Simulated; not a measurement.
# The band structure of CuAu

CuAu, tetragonal, space group P4/mmm (No. 123); a = 2.811 Å and c = 3.685 Å. These bands were computed with PBEsol (a plane-wave cutoff of 420 eV and 14 × 14 × 10 k-points). Dots are the computed points. Zero is the Fermi level.

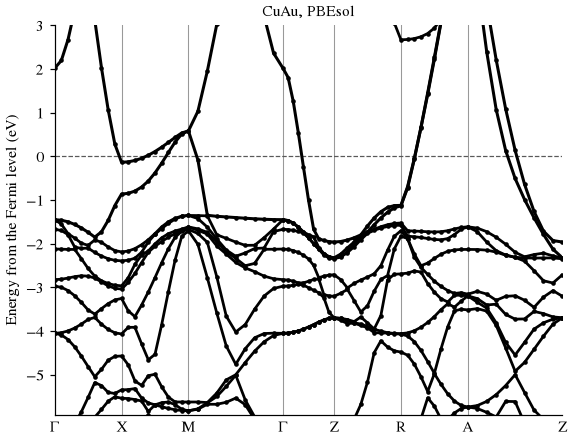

There is no gap: two bands pass through the Fermi level on the path. The lowest of them runs from −2.33 eV at Z to 5.27 eV at A. Another, higher up, runs from −1.96 eV at Z to 5.57 eV between Γ and M (about 40 % of the way from Γ). The run leaves out spin–orbit coupling, which for Au splits and shifts bands noticeably.

Run time: 14 s on 2 threads of Arm Neoverse V2, shared host (SCF, bands and DOS, PBEsol, CuAu, 2 atoms, k-mesh 14×14×10, cutoff 420 eV, dense mesh 24×24×18).
